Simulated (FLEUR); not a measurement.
## A series of single points on TmSb

System: TmSb (Fm-3m, 2 atoms in the cell).
Method: Kohn-Sham DFT of a periodic cell, BH, all-electron, spin-polarised (FLEUR MaX-R8.1 (patched build s14)).

The 5 runs differ only in the geometry, by an even scaling of the cell at fixed fractional positions. The structure derives from an entry of the Crystallography Open Database.

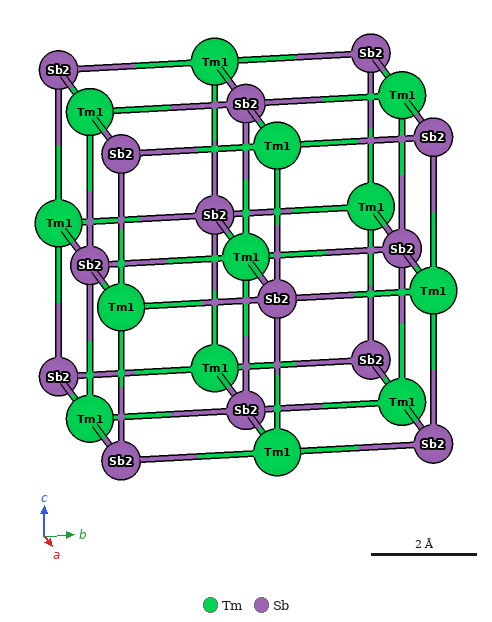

Figure 1. The structure of run 3 (ball-and-stick view of the cell 4 times as large as that of the calculation, set on its symmetry axes, seen slightly off an axis; atoms are numbered from 1 in the order of the input).

**Input of run 3**
```
<?xml version="1.0" encoding="UTF-8" standalone="no"?>
<fleurInput fleurInputVersion="0.39">
   <comment>
      TmSb                                                                                                
   </comment>
   <calculationSetup>
      <cutoffs Kmax="3.8" Gmax="11.8" GmaxXC="11.8" numbands="0"/>
      <scfLoop itmax="60" minDistance="0.00001" maxIterBroyd="15" imix="Anderson" alpha="0.05" precondParam="0.0" spinf="2.0"/>
      <coreElectrons ctail="T" frcor="F" kcrel="0" coretail_lmax="0"/>
      <xcFunctional name="bh" relativisticCorrections="F"/>
      <magnetism jspins="2"/>
      <soc l_soc="F" theta="0.0" phi="0.0" spav="F"/>
      <expertModes spex="0" secvar="F"/>
      <geometryOptimization l_f="F" forcealpha="1.0" forcemix="BFGS" epsdisp="0.00001" epsforce="0.00001"/>
      <ldaU l_linMix="F" mixParam="0.05" spinf="1.0"/>
   </calculationSetup>
   <cell>
      <bzIntegration valenceElectrons="44.0" mode="hist" fermiSmearingEnergy="0.00183747">
         <kPointListSelection listName="default-1"/>
         <!-- k-points included here -->
         <xi:include xmlns:xi="http://www.w3.org/2001/XInclude" href="kpts.xml"> </xi:include>
      </bzIntegration>
      <!-- symmetry operations included here -->
      <xi:include xmlns:xi="http://www.w3.org/2001/XInclude" href="sym.xml"> </xi:include>
      <bulkLattice scale="1.0000000000">
         <bravaisMatrix>
            <row-1>    0.0000000000000000     5.7687669405664197     5.7687669405664197</row-1>
            <row-2>    5.7687669405664197     0.0000000000000000     5.7687669405664197</row-2>
            <row-3>    5.7687669405664197     5.7687669405664197     0.0000000000000000</row-3>
         </bravaisMatrix>
      </bulkLattice>
   </cell>
   <atomSpecies>
      <species name="Thulium (T2.001" element="Tm" atomicNumber="69">
         <mtSphere radius="2.66" gridPoints="879" logIncrement="0.015"/>
         <atomicCutoffs lmax="11" lnonsphr="8"/>
         <electronConfig flipSpins="F">
            <coreConfig>(1s1/2) (2s1/2) (2p1/2) (2p3/2) (3s1/2) (3p1/2) (3p3/2) (4s1/2) (3d3/2) (3d5/2) (4p1/2) (4p3/2) (4d3/2) (4d5/2)</coreConfig>
            <valenceConfig>(5s1/2) (5p1/2) (5p3/2) (6s1/2) (4f5/2) (4f7/2)</valenceConfig>
            <stateOccupation state="(4f5/2)" spinUp="3.0" spinDown="2.5714285714286"/>
            <stateOccupation state="(4f7/2)" spinUp="4.0" spinDown="3.4285714285714"/>
         </electronConfig>
         <energyParameters s="6" p="5" d="5" f="4"/>
         <lo type="SCLO" l="0" n="5" eDeriv="0"/>
         <lo type="HELO" l="1" n="6" eDeriv="0"/>
         <lo type="HELO" l="1" n="6" eDeriv="1"/>
         <lo type="SCLO" l="2" n="5" eDeriv="2"/>
         <lo type="SCLO" l="3" n="4" eDeriv="2"/>
      </species>
      <species name="Antimony (Sb)" element="Sb" atomicNumber="51">
         <mtSphere radius="2.45" gridPoints="837" logIncrement="0.015"/>
         <atomicCutoffs lmax="10" lnonsphr="8"/>
         <electronConfig flipSpins="F">
            <coreConfig>(1s1/2) (2s1/2) (2p1/2) (2p3/2) (3s1/2) (3p1/2) (3p3/2) (4s1/2) (3d3/2) (3d5/2)</coreConfig>
            <valenceConfig>(4p1/2) (4p3/2) (5s1/2) (4d3/2) (4d5/2) (5p1/2) (5p3/2)</valenceConfig>
            <stateOccupation state="(5p1/2)" spinUp="0.500000" spinDown="0.500000"/>
            <stateOccupation state="(5p3/2)" spinUp="1.000000" spinDown="1.000000"/>
         </electronConfig>
         <energyParameters s="5" p="5" d="5" f="4"/>
         <lo type="SCLO" l="1" n="4" eDeriv="0"/>
         <lo type="SCLO" l="1" n="4" eDeriv="1"/>
         <lo type="SCLO" l="2" n="4" eDeriv="0"/>
         <lo type="SCLO" l="2" n="4" eDeriv="1"/>
         <lo type="SCLO" l="0" n="5" eDeriv="2"/>
         <lo type="SCLO" l="3" n="4" eDeriv="2"/>
      </species>
   </atomSpecies>
   <atomGroups>
      <atomGroup species="Thulium (T2.001">
         <relPos label="                   1">1.000/2.000 1.000/2.000 1.000/2.000</relPos>
         <force calculate="T" relaxXYZ="TTT"/>
      </atomGroup>
      <atomGroup species="Antimony (Sb)">
         <relPos label="                   2">.0000000000 .0000000000 .0000000000</relPos>
         <force calculate="T" relaxXYZ="TTT"/>
      </atomGroup>
   </atomGroups>
   <output dos="F" band="F" slice="F">
      <checks vchk="F" cdinf="F"/>
      <bandDOS minEnergy="-.5*Htr" maxEnergy="0.5*Htr" sigma="0.015" storeEVData="T"/>
      <vacuumDOS vacdos="F" integ="F" star="F" nstars="0" locx1="0.0" locy1="0.0" locx2="0.0" locy2="0.0" nstm="0" tworkf="0.0"/>
      <unfoldingBand unfoldBand="F" supercellX="1" supercellY="1" supercellZ="1"/>
      <plotting iplot="0" polar="F">
         <plot TwoD="T" vec1="  1.0  0.0  0.0" vec2="  0.0  1.0  0.0" vec3="  0.0  0.0  1.0" zero="  0.0  0.0  0.0" file="plot"/>
      </plotting>
      <chargeDensitySlicing numkpt="0" minEigenval="0.0" maxEigenval="0.0" nnne="0" pallst="F"/>
      <specialOutput eonly="F"/>
      <magneticCircularDichroism mcd="F" energyLo="-10.0" energyUp="0.0"/>
   </output>
  <!-- We include the file relax.xml here to enable relaxations (see documentation) -->
  <xi:include xmlns:xi="http://www.w3.org/2001/XInclude" href="relax.xml"> <xi:fallback/> </xi:include>
</fleurInput>
```

Command:
```bash
inpgen -f crystal.txt -profile fastHighL; fleur
```

Lattice vectors (Å) and fractional positions of run 3:
```
   0.000000    3.052700    3.052700
   3.052700    0.000000    3.052700
   3.052700    3.052700    0.000000
Tm  0.500000  0.500000  0.500000
Sb  0.000000  0.000000  0.000000
```

Run 4 has the same physical settings and fractional positions; its lattice vectors (Å) are:
```
   0.000000    3.092872    3.092872
   3.092872    0.000000    3.092872
   3.092872    3.092872    0.000000
```

**Results, with one run withheld**

```csv
run,volume per atom (Å³),"free energy per atom, from the lowest run given (meV)"
1,26.741,1.78
2,27.310,0.00
3,28.448,8.30
4,29.586,?
5,30.155,45.73
```

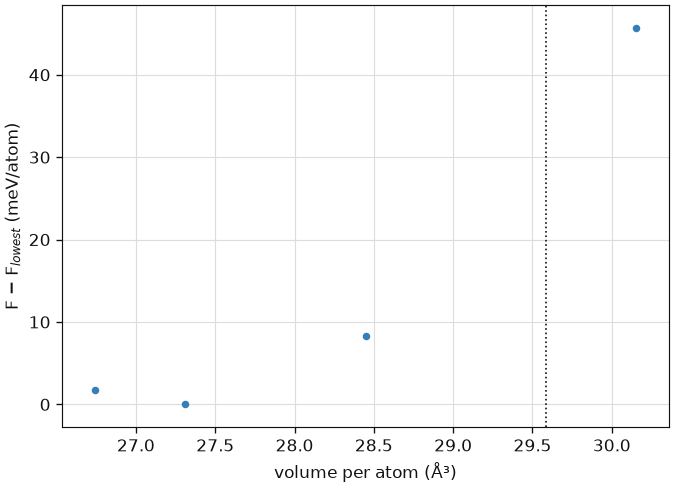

Figure 2. Free energy per atom of the runs given; the dotted line marks run 4.

What should run 4 give?

A quadratic polynomial in V^(−2/3) (the Birch–Murnaghan form), fitted to the 4 runs given, misses them by at most 0.06 meV per atom. With x = V^(−2/3) − 0.10816 Å⁻², it reads F = 4.3133 − 3961.7 x + 8.9443e+05 x² (meV per atom). At run 4 it gives 30.39 meV per atom, and the run itself gives 30.52. The fit has its minimum at 27.271 Å³ per atom, where V d²F/dV² gives 56.9 GPa: the bulk modulus at this level, since symmetry fixes the shape and the positions.

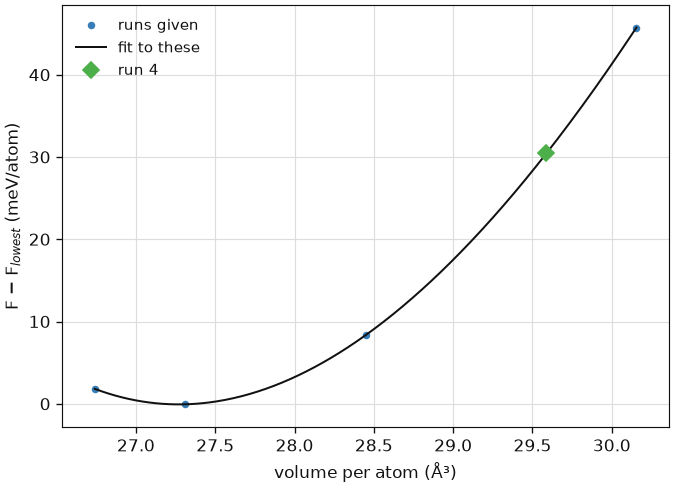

Figure 3. The fit and the withheld run.

**Output (run 4)**
```
Welcome to FLEUR        (www.flapw.de)
      MaX-Release 8.1          (www.max-centre.eu)

 ========== k-point set info ==========
 Selected k-point list: default-1
 k-point list type: mesh
 8 x 8 x 8
 Number of k points: 29

 ------------Calculation Setup---------------------------
 Number of OMP-threads    :            1
 Number of basis functions:          464
 Approximate size of matrices (H+S) per k-point:         0.003 GB
 --------------------------------------------------------

 Iteration:     1   Distance:      62.83287745 me/bohr^3

 Iteration:     2   Distance:      19.67662596 me/bohr^3

 Iteration:     3   Distance:       7.69804363 me/bohr^3

 Iteration:     4   Distance:      10.88097989 me/bohr^3

 Iteration:     5   Distance:       8.41220068 me/bohr^3

 Iteration:     6   Distance:       7.34803971 me/bohr^3

 Iteration:     7   Distance:       6.95437114 me/bohr^3

 Iteration:     8   Distance:       5.33768331 me/bohr^3

 Iteration:     9   Distance:       5.37220888 me/bohr^3

 Iteration:    10   Distance:       2.72602103 me/bohr^3

 Iteration:    11   Distance:       0.19898136 me/bohr^3

 Iteration:    12   Distance:       0.54853165 me/bohr^3

 Iteration:    13   Distance:       0.33287218 me/bohr^3

 Iteration:    14   Distance:       0.33925617 me/bohr^3

 Iteration:    15   Distance:       0.20799795 me/bohr^3

 Iteration:    16   Distance:       0.19679024 me/bohr^3

 Iteration:    17   Distance:       0.19915869 me/bohr^3

 Iteration:    18   Distance:       0.18382233 me/bohr^3

 Iteration:    19   Distance:       0.17523798 me/bohr^3

 Iteration:    20   Distance:       0.16215510 me/bohr^3

 Iteration:    21   Distance:       0.18239591 me/bohr^3

 Iteration:    22   Distance:       0.17643194 me/bohr^3

 Iteration:    23   Distance:       0.17619073 me/bohr^3

 Iteration:    24   Distance:       0.10293376 me/bohr^3

 Iteration:    25   Distance:       0.09609340 me/bohr^3

 Iteration:    26   Distance:       0.03416988 me/bohr^3

 Iteration:    27   Distance:       0.12881411 me/bohr^3

 Iteration:    28   Distance:       0.04645489 me/bohr^3

 Iteration:    29   Distance:       0.02729584 me/bohr^3

 Iteration:    30   Distance:       0.02565975 me/bohr^3

 Iteration:    31   Distance:       0.02477408 me/bohr^3

 Iteration:    32   Distance:       0.01957123 me/bohr^3

 Iteration:    33   Distance:       0.00244321 me/bohr^3

 Iteration:    34   Distance:       0.01159988 me/bohr^3

 Iteration:    35   Distance:       0.00503115 me/bohr^3

 Iteration:    36   Distance:       0.00168008 me/bohr^3

 Iteration:    37   Distance:       0.01442248 me/bohr^3

 Iteration:    38   Distance:       0.00723282 me/bohr^3

 Iteration:    39   Distance:       0.00229103 me/bohr^3

 Iteration:    40   Distance:       0.00104256 me/bohr^3

 Iteration:    41   Distance:       0.00005102 me/bohr^3

 Iteration:    42   Distance:       0.00005020 me/bohr^3

 Iteration:    43   Distance:       0.00002265 me/bohr^3

 Iteration:    44   Distance:       0.00002074 me/bohr^3

 Iteration:    45   Distance:       0.00001974 me/bohr^3

 Iteration:    46   Distance:       0.00001430 me/bohr^3

 Iteration:    47   Distance:       0.00000187 me/bohr^3

 ********************************************************************
 Run finished successfully
 Stop message:
   all done
 ********************************************************************
```

Run times: 5 timed runs behind this (BH equation of state; inputs of 2 atoms) needed 2.4 to 3.6 min of wall time each (median 3.1 min), on one thread of Intel Xeon Platinum 8375C (Ice Lake). The hosts were shared, so the times are rough.
